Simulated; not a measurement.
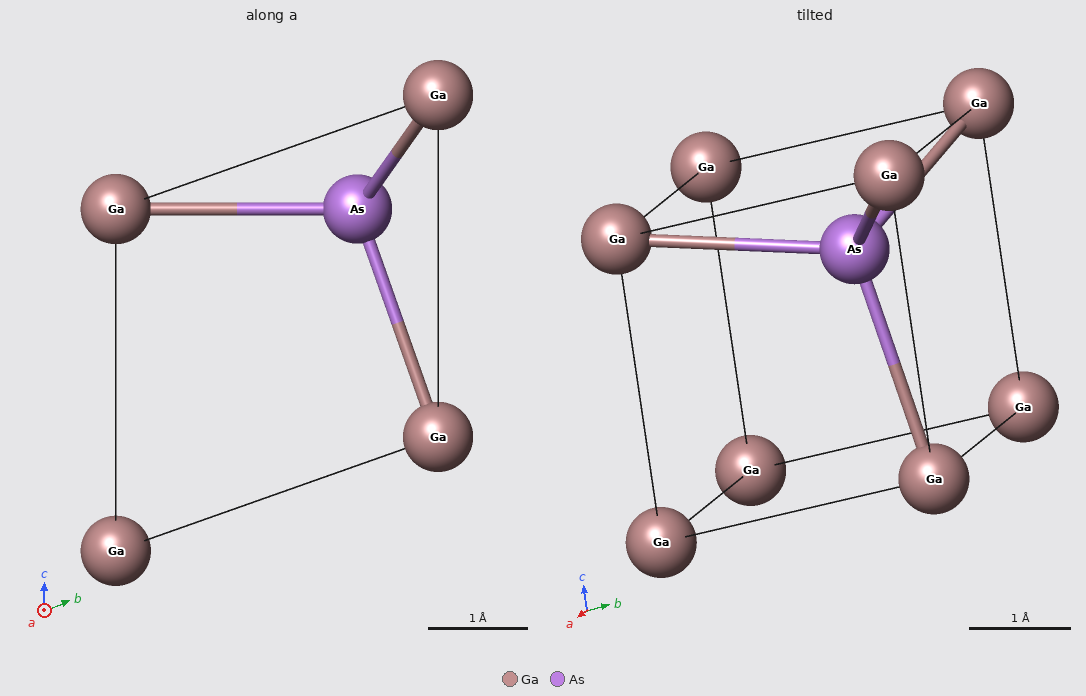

Shown here is a ball-and-stick view of the crystal, taken along the a axis and slightly off an axis. The wireframe shows the simulation cell.

The program read this input:
```yaml
crystal:
  lattice:
    - [0.0, 2.8201288822, 2.8201288822]
    - [2.8201288822, 0.0, 2.8201288822]
    - [2.8201288822, 2.8201288822, 0.0]
  atoms:
    - { symbol: Ga, position: [0.0, 0.0, 0.0] }
    - { symbol: As, position: [0.75, 0.75, 0.75] }
basis:
  ecutwfc: 420
kpoints:
  mp_grid: { grid: [12, 12, 12] }
hamiltonian:
  xc: lda
scf:
  occupations: { method: fixed }
output:
  eigenvalues: true
phonons:
  method: dfpt
  dielectric: true
  rigid_motions: translations
  eigenvectors: true
```
Run as:
```sh
dft run input.yaml --threads 1 --pin off --max-ram 3072MiB --backend cpu --events-out ev --progress --plain --runs-dir out
```

All computed values are from the program, DFT LDA, scalar-relativistic, plane waves, PAW. Settings: a kinetic-energy cutoff of 420 eV, k-grid 12×12×12, no spin polarisation.

Is the electronic structure metallic or gapped?

Answer. A semiconductor at this level, with a gap of 0.34 eV on the k-mesh (the true edges may lie between mesh points, so the gap can be somewhat smaller).

How large is ε∞?

Answer. ε∞ averages 14.7.

It goes back to a structure as deposited in the Crystallography Open Database. Earlier steps of the study may have refined or changed the cell and positions. The program was used for an electronic-structure calculation on it.

Run time: the LDA phonon run behind this needed 2 min on one thread of Intel Xeon 6975P-C (Granite Rapids), with a peak memory of 1.3 GiB. The host was shared, and the program was a development build.
